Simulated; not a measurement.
# Charge states of V_O in CaO

An O vacancy (V_O) in CaO (Fm3̄m), in a supercell of 54 atoms. The energies are r²SCAN results of an electronic-structure code. Zero on the horizontal axis is the valence edge.

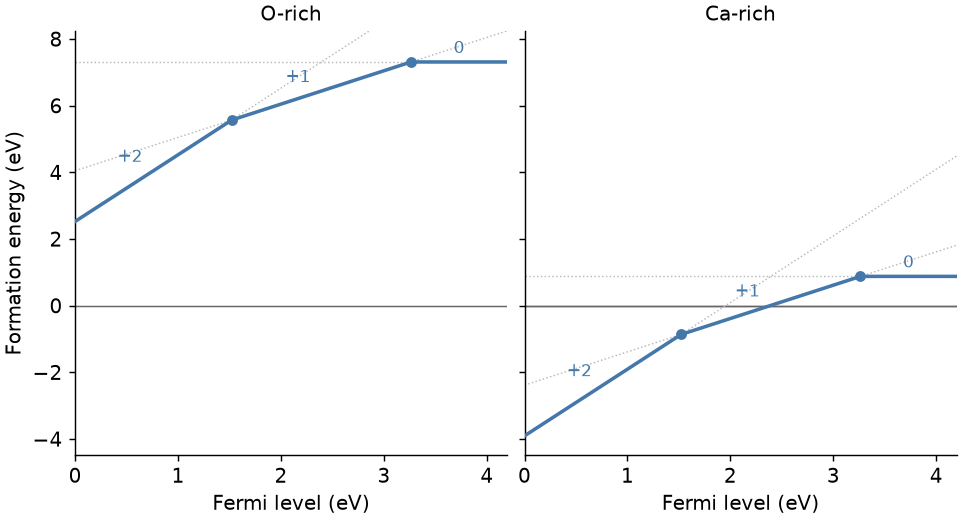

From the valence edge to the conduction edge the lowest charge state goes +2 → +1 → 0. The transition levels are ε(+2/+1) = 1.52 eV and ε(+1/0) = 3.26 eV, counted from the valence edge. Going from O-rich to Ca-rich conditions lowers all formation energies by 6.43 eV and leaves the transition levels where they are. Dotted lines continue the other charge states. Under Ca-rich conditions the energy falls below zero for some positions of the Fermi level, where the crystal would take up the defect by itself. Compounds other than the host aren't considered in these limits. Charge states from +2 to −1 were run. In charge state −1 carriers would sit in a band of the host, so it is left out. Charged states carry corrections for the periodic images and the potential's zero, of up to 0.42 eV. The gap is 4.20 eV in r²SCAN, as a rule still less than the measured one.

Unless a measurement is named, the values are calculated.

Measured cost of this study's runs, whether or not they are used above, all on 8 threads of Arm Neoverse N1, shared host:

| run | level | formula | atoms | charge | k-mesh | cutoff | runs | wall time |
| --- | --- | --- | --- | --- | --- | --- | --- | --- |
| relaxation of atoms | r2SCAN, spin-polarised | Ca27O26 | 53 | -1 | 1×1×1 | 500 eV | 1 | 5.1 min |
| relaxation of atoms | r2SCAN | Ca27O26 | 53 | 0 | 1×1×1 | 500 eV | 1 | 1.8 min |
| relaxation of atoms | r2SCAN, spin-polarised | Ca27O26 | 53 | +1 | 1×1×1 | 500 eV | 1 | 2.9 min |
| relaxation of atoms | r2SCAN | Ca27O26 | 53 | +2 | 1×1×1 | 500 eV | 1 | 84 s |
| SCF and bands | r2SCAN | CaO | 2 | 0 | 3×3×3 | 500 eV | 1 | 1.5 s |
| SCF and fields at the nuclei, from a saved state | r2SCAN, spin-polarised | Ca27O26 | 53 | -1 | 2×2×2 | 500 eV | 1 | 4.1 min |
| SCF, from a saved state | r2SCAN | Ca27O26 | 53 | 0 | 2×2×2 | 500 eV | 4 | 98 s to 2.2 min each |
| SCF and fields at the nuclei, from a saved state | r2SCAN, spin-polarised | Ca27O26 | 53 | +1 | 2×2×2 | 500 eV | 1 | 4.4 min |
| SCF, from a saved state | r2SCAN | Ca27O26 | 53 | +2 | 2×2×2 | 500 eV | 1 | 1.7 min |
| SCF and bands | r2SCAN | CaO | 2 | 0 | 6×6×6 | 500 eV | 1 | 1.9 s |
| place-levels (post-processing) | r2SCAN | Ca27O26 | 53 | 0 | – | – | 1 | 0.91 s |

Each time is that of one step. Some steps read the files of earlier runs, which need not all be listed here.
